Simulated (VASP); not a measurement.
# AlNi3: accuracy against cost in the k-mesh and plane-wave cutoff, part 3 of 3

How sensitive are energy and pressure of AlNi3 to the k-mesh and plane-wave cutoff? The series runs use LDA. The start is a computed cell from the Materials Project.

VASP 6.6.1; LDA, spin-polarised from a ferromagnetic start; plane waves and PAW (Al, Ni).

Still holding for the runs below: The magnetic state follows from one typed start and may not be the lowest. The k-mesh is coarse for a metal.

So far. Step 13 (Plane-wave cutoff: ENCUT = 270): Against the run before the energy moves by -28.31 meV an atom and the pressure by +12.62 GPa, after 16 cycles in 9.2 s.

### Step 14. Plane-wave cutoff: ENCUT = 310

The input, INCAR:

```
SYSTEM = AlNi3
PREC = Accurate
ENCUT = 310
EDIFF = 1E-06
NELM = 100
ISMEAR = -1
SIGMA = 0.05
LREAL = .FALSE.
ALGO = Normal
GGA = CA
NBANDS = 26
ISPIN = 2
MAGMOM = 0 1 1 1
LASPH = .TRUE.
LMAXMIX = 4
LORBIT = 11
LWAVE = .FALSE.
LCHARG = .FALSE.
KPAR = 4
ISIF = 2
```

The input, POSCAR:

```
AlNi3
1.0
    3.5230547267      0.0000000000      0.0000000000
    0.0000000000      3.5230547267      0.0000000000
    0.0000000000      0.0000000000      3.5230547267
Al Ni
1 3
Direct
    0.0000000000      0.0000000000      0.0000000000
    0.0000000000      0.5000000000      0.5000000000
    0.5000000000      0.0000000000      0.5000000000
    0.5000000000      0.5000000000      0.0000000000
```

The input, KPOINTS:

```
Automatic mesh
0
Gamma
6 6 6
0 0 0
```

The projector-augmented-wave data sets are Al and Ni (PBE family, release 64).

Run with:

```console
$ mpirun -np 4 vasp_std
```

Log:

```text
[... set-up lines as in an earlier step ...]
 entering main loop
       N       E                     dE             d eps       ncg     rms          rms(c)
DAV:   1     0.139569933813E+03    0.13957E+03   -0.10190E+04  2184   0.111E+03
DAV:   2    -0.240486832280E+02   -0.16362E+03   -0.15198E+03  2084   0.247E+02
DAV:   3    -0.305615616112E+02   -0.65129E+01   -0.62963E+01  2366   0.650E+01
DAV:   4    -0.306601693724E+02   -0.98608E-01   -0.98546E-01  2434   0.735E+00
[...]
DAV:  14    -0.258608312259E+02   -0.85633E-05   -0.70881E-06  2256   0.438E-02    0.183E-02
DAV:  15    -0.258608330740E+02   -0.18481E-05   -0.25369E-06  1612   0.228E-02    0.816E-03
DAV:  16    -0.258608332020E+02   -0.12806E-06   -0.46152E-07  1076   0.724E-03
   1 F= -.25860833E+02 E0= -.25841104E+02  d E =-.394587E-01  mag=     0.4811
```

Wall time 10 s (4 MPI ranks of Intel Xeon Platinum 8375C at 2.90GHz (Ice Lake), shared host); peak memory 0.49 GiB; 36 s of CPU time.

Parts of OUTCAR (step 14):

```text
  Total       -1.8027078     -1.8027078     -1.8027078      0.0000000      0.0000000     -0.0000000
  in kB      -66.0507514    -66.0507514    -66.0507514      0.0000000      0.0000000     -0.0000000
  external PRESSURE =     -66.0507514 kB  Pullay stress =       0.0000000 kB

  FREE ENERGIE OF THE ION-ELECTRON SYSTEM (eV)
  ---------------------------------------------------
  free  energy   TOTEN  =       -25.8608332020 eV

  energy  without entropy=      -25.8213745464  energy(sigma->0) =      -25.84110387

 magnetization (x)
# of ion       s       p       d       tot
------------------------------------------
    1        0.001  -0.005   0.000  -0.004
    2       -0.001  -0.003   0.169   0.165
    3       -0.001  -0.003   0.169   0.165
    4       -0.001  -0.003   0.169   0.165
--------------------------------------------------
tot         -0.002  -0.012   0.507   0.492

[... 2 parts as in an earlier step ...]

[... 2 further parts left out ...]
[key lines of the parts left out:]
E-fermi :   9.5330
```

Against the run before the energy moves by -6.15 meV an atom and the pressure by +2.41 GPa, after 16 cycles in 10 s.

### Step 15. Plane-wave cutoff: ENCUT = 350

Changes to INCAR since step 14:

```diff
@@ -2,3 +2,3 @@
 PREC = Accurate
-ENCUT = 310
+ENCUT = 350
 EDIFF = 1E-06
```

POSCAR is that of step 14.

KPOINTS is that of step 14.

Run with:

```console
$ mpirun -np 4 vasp_std
```

Log:

```text
[... set-up lines as in an earlier step ...]
 entering main loop
       N       E                     dE             d eps       ncg     rms          rms(c)
DAV:   1     0.154615010181E+03    0.15462E+03   -0.10973E+04  2152   0.122E+03
DAV:   2    -0.228196392318E+02   -0.17743E+03   -0.16544E+03  2088   0.263E+02
DAV:   3    -0.305550304707E+02   -0.77354E+01   -0.74145E+01  2372   0.729E+01
DAV:   4    -0.306763538634E+02   -0.12132E+00   -0.12122E+00  2470   0.841E+00
[...]
DAV:  14    -0.258541634721E+02   -0.80861E-05   -0.69213E-06  2268   0.439E-02    0.182E-02
DAV:  15    -0.258541652301E+02   -0.17579E-05   -0.22210E-06  1538   0.220E-02    0.867E-03
DAV:  16    -0.258541653780E+02   -0.14798E-06   -0.49131E-07  1078   0.735E-03
   1 F= -.25854165E+02 E0= -.25834394E+02  d E =-.395428E-01  mag=     0.4801
```

Run time: 8.4 s. Hardware: 4 MPI ranks; peak memory 0.53 GiB.

Parts of OUTCAR (step 15):

```text
  Total       -1.9097793     -1.9097793     -1.9097793     -0.0000000      0.0000000     -0.0000000
  in kB      -69.9738207    -69.9738207    -69.9738207     -0.0000000      0.0000000     -0.0000000
  external PRESSURE =     -69.9738207 kB  Pullay stress =       0.0000000 kB

  FREE ENERGIE OF THE ION-ELECTRON SYSTEM (eV)
  ---------------------------------------------------
  free  energy   TOTEN  =       -25.8541653780 eV

  energy  without entropy=      -25.8146225843  energy(sigma->0) =      -25.83439398

 magnetization (x)
# of ion       s       p       d       tot
------------------------------------------
    1        0.001  -0.004   0.000  -0.004
    2       -0.001  -0.002   0.168   0.165
    3       -0.001  -0.002   0.168   0.165
    4       -0.001  -0.002   0.168   0.165
--------------------------------------------------
tot         -0.002  -0.012   0.505   0.491

[... 2 parts as in an earlier step ...]

[... 2 further parts left out ...]
[key lines of the parts left out:]
E-fermi :   9.5283
```

Against the run before the energy moves by +1.68 meV an atom and the pressure by -0.39 GPa, after 16 cycles in 8.4 s.

### Step 16. Plane-wave cutoff: ENCUT = 430

Changes to INCAR since step 15:

```diff
@@ -2,3 +2,3 @@
 PREC = Accurate
-ENCUT = 350
+ENCUT = 430
 EDIFF = 1E-06
```

POSCAR is that of step 15.

KPOINTS is that of step 15.

Run with:

```console
$ mpirun -np 4 vasp_std
```

Log:

```text
[... set-up lines as in an earlier step ...]
 entering main loop
       N       E                     dE             d eps       ncg     rms          rms(c)
DAV:   1     0.173161702185E+03    0.17316E+03   -0.12672E+04  2136   0.144E+03
DAV:   2    -0.209608444141E+02   -0.19412E+03   -0.18119E+03  2082   0.286E+02
DAV:   3    -0.305310424615E+02   -0.95702E+01   -0.91478E+01  2424   0.841E+01
DAV:   4    -0.306875249669E+02   -0.15648E+00   -0.15629E+00  2438   0.996E+00
[...]
DAV:  14    -0.258407039902E+02   -0.76611E-05   -0.66250E-06  2226   0.434E-02    0.176E-02
DAV:  15    -0.258407056995E+02   -0.17094E-05   -0.20860E-06  1492   0.215E-02    0.866E-03
DAV:  16    -0.258407058493E+02   -0.14977E-06   -0.49508E-07  1090   0.740E-03
   1 F= -.25840706E+02 E0= -.25820856E+02  d E =-.396999E-01  mag=     0.4770
```

It took 11 s on 4 MPI ranks; peak memory 0.55 GiB; 41 s of CPU time.

Parts of OUTCAR (step 16):

```text
  Total       -1.8500510     -1.8500510     -1.8500510     -0.0000000     -0.0000000      0.0000000
  in kB      -67.7853930    -67.7853930    -67.7853930     -0.0000000     -0.0000000      0.0000000
  external PRESSURE =     -67.7853930 kB  Pullay stress =       0.0000000 kB

  FREE ENERGIE OF THE ION-ELECTRON SYSTEM (eV)
  ---------------------------------------------------
  free  energy   TOTEN  =       -25.8407058493 eV

  energy  without entropy=      -25.8010059115  energy(sigma->0) =      -25.82085588

 magnetization (x)
# of ion       s       p       d       tot
------------------------------------------
    1        0.001  -0.004   0.000  -0.004
    2       -0.001  -0.002   0.167   0.164
    3       -0.001  -0.002   0.167   0.164
    4       -0.001  -0.002   0.167   0.164
--------------------------------------------------
tot         -0.002  -0.012   0.501   0.487

[... 2 parts as in an earlier step ...]

[... 2 further parts left out ...]
[key lines of the parts left out:]
E-fermi :   9.5213
```

Against the run before the energy moves by +3.38 meV an atom and the pressure by +0.22 GPa, after 16 cycles in 11 s.

### Step 17. Plane-wave cutoff: ENCUT = 540

Changes to INCAR since step 16:

```diff
@@ -2,3 +2,3 @@
 PREC = Accurate
-ENCUT = 430
+ENCUT = 540
 EDIFF = 1E-06
```

POSCAR is that of step 16.

KPOINTS is that of step 16.

Run with:

```console
$ mpirun -np 4 vasp_std
```

Log:

```text
[... set-up lines as in an earlier step ...]
 entering main loop
       N       E                     dE             d eps       ncg     rms          rms(c)
DAV:   1     0.192971266436E+03    0.19297E+03   -0.14615E+04  2112   0.169E+03
DAV:   2    -0.194181941938E+02   -0.21239E+03   -0.19811E+03  2080   0.313E+02
DAV:   3    -0.305024180265E+02   -0.11084E+02   -0.10588E+02  2300   0.940E+01
DAV:   4    -0.306869702707E+02   -0.18455E+00   -0.18428E+00  2468   0.112E+01
[...]
DAV:  14    -0.258391072711E+02   -0.76182E-05   -0.66209E-06  2274   0.438E-02    0.169E-02
DAV:  15    -0.258391088899E+02   -0.16188E-05   -0.21705E-06  1546   0.218E-02    0.826E-03
DAV:  16    -0.258391089810E+02   -0.91063E-07   -0.47176E-07  1092   0.719E-03
   1 F= -.25839109E+02 E0= -.25819253E+02  d E =-.397122E-01  mag=     0.4767
```

Elapsed: 17 s, on 4 MPI ranks; peak memory 0.65 GiB.

From OUTCAR (step 17):

```text
  Total       -1.7969499     -1.7969499     -1.7969499     -0.0000000      0.0000000     -0.0000000
  in kB      -65.8397814    -65.8397814    -65.8397814     -0.0000000      0.0000000     -0.0000000
  external PRESSURE =     -65.8397814 kB  Pullay stress =       0.0000000 kB

  FREE ENERGIE OF THE ION-ELECTRON SYSTEM (eV)
  ---------------------------------------------------
  free  energy   TOTEN  =       -25.8391089810 eV

  energy  without entropy=      -25.7993967608  energy(sigma->0) =      -25.81925287

[... 3 parts as in an earlier step ...]

[... 2 further parts left out ...]
[key lines of the parts left out:]
E-fermi :   9.5207
```

Against the run before the energy moves by +0.40 meV an atom and the pressure by +0.19 GPa, after 16 cycles in 17 s.

### Step 18. The plane-wave cutoff series as a table

This step: convergence of LDA results with the cutoff; plane waves and PAW (VASP 6.6.1).

This step runs nothing: it gathers the runs above.

Differences are taken from the run with ENCUT = 540. Results of the series, by row:

```tsv
setting	status	energy less the reference (meV/atom)	pressure (GPa)	moment (μB)	SCF cycles	wall time (s)
ENCUT = 160	converged	2305	-369.7	-2.00e-4	14	4.6
ENCUT = 200	converged	234.9	-86.45	5.00e-4	17	4.6
ENCUT = 240	converged	29	-21.63	0.4573	16	5.8
ENCUT = 270	converged	0.6826	-9.013	0.4766	16	9.2
ENCUT = 310	converged	-5.463	-6.605	0.4811	16	10
ENCUT = 350	converged	-3.785	-6.997	0.4801	16	8.4
ENCUT = 430	converged	-0.4008	-6.779	0.477	16	11
ENCUT = 540	converged	0	-6.584	0.4767	16	17.2
```

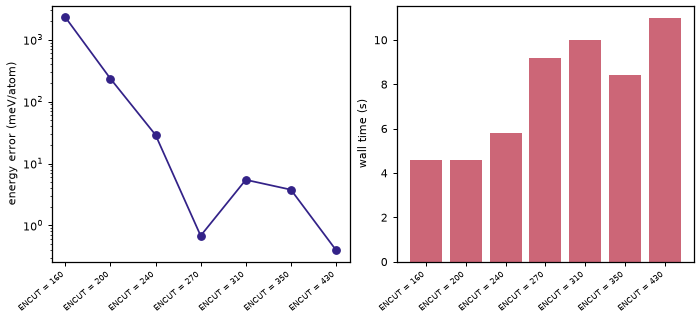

The energy error in size, against the reference run (errors under 0.01 are drawn at 0.01), and the wall time by setting.

### Step 19. Summary of results

| Item | Value |
| --- | --- |
| k-mesh from which the energy stays within 10 meV/atom of the reference | 6 6 6 |
| k-mesh from which the energy stays within 1 meV/atom of the reference | 6 6 6 |
| k-mesh from which the pressure stays within 0.2 GPa of the reference | 6 6 6 |
| spread of the pressure over the k-mesh | 1.50 GPa |
| spread of the energy over the k-mesh | 70.9 meV/atom |
| plane-wave cutoff from which the energy stays within 10 meV/atom of the reference | ENCUT = 270 |
| plane-wave cutoff from which the energy stays within 1 meV/atom of the reference | ENCUT = 430 |
| plane-wave cutoff from which the pressure stays within 0.2 GPa of the reference | ENCUT = 430 |
| spread of the pressure over the plane-wave cutoff | 363 GPa |
| spread of the energy over the plane-wave cutoff | 2311 meV/atom |

In words: From 6 6 6 on, the energy stays within 1 meV an atom of the reference, at 39 % of its time. The pressure holds within 0.2 GPa from 6 6 6 on. The energy swings above and below the reference, since the sum over k-points is not variational. A metal's Fermi surface slows this convergence. From ENCUT = 430 on, the energy stays within 1 meV an atom of the reference, at 64 % of its time. The pressure holds within 0.2 GPa from ENCUT = 430 on. These cutoffs are 0.6 to 2 times the default of the data sets, about 270 eV; at the default the run is off by +0.7 meV an atom, -2.43 GPa, and at 1.3 times by -3.8 meV an atom, -0.41 GPa. Energy differences between like cells converge faster than these totals. Differences are taken from the run with 12 12 12, which is itself not the exact limit. Forces vanish by symmetry in this cell, so the series can't test them. The run at 2 2 2 is over 30 meV an atom or 2 GPa off and describes the material poorly. The runs at ENCUT = 160; ENCUT = 200; ENCUT = 240; ENCUT = 270 are over 30 meV an atom or 2 GPa off and describe the material poorly.

[Lines on the potential files, build, host, timing and source positions are cut from VASP's logs without a mark.]

[Logs are printed without paths, hosts, clocks, repeated set-up lines and the standing remarks that a program may print on its own settings, such as how far it seeks lower states.]

[Hosts, paths, dates, database ids (printed as entryN), source tags and the programs' standing remarks are cut or masked in the printed files.]

[A measured line is paired with the nearest computed mode of its activity, which favours agreement.]

[In band tables of VASP the shares of atoms and orbitals are scaled to a sum of 1 inside the atoms' spheres.]
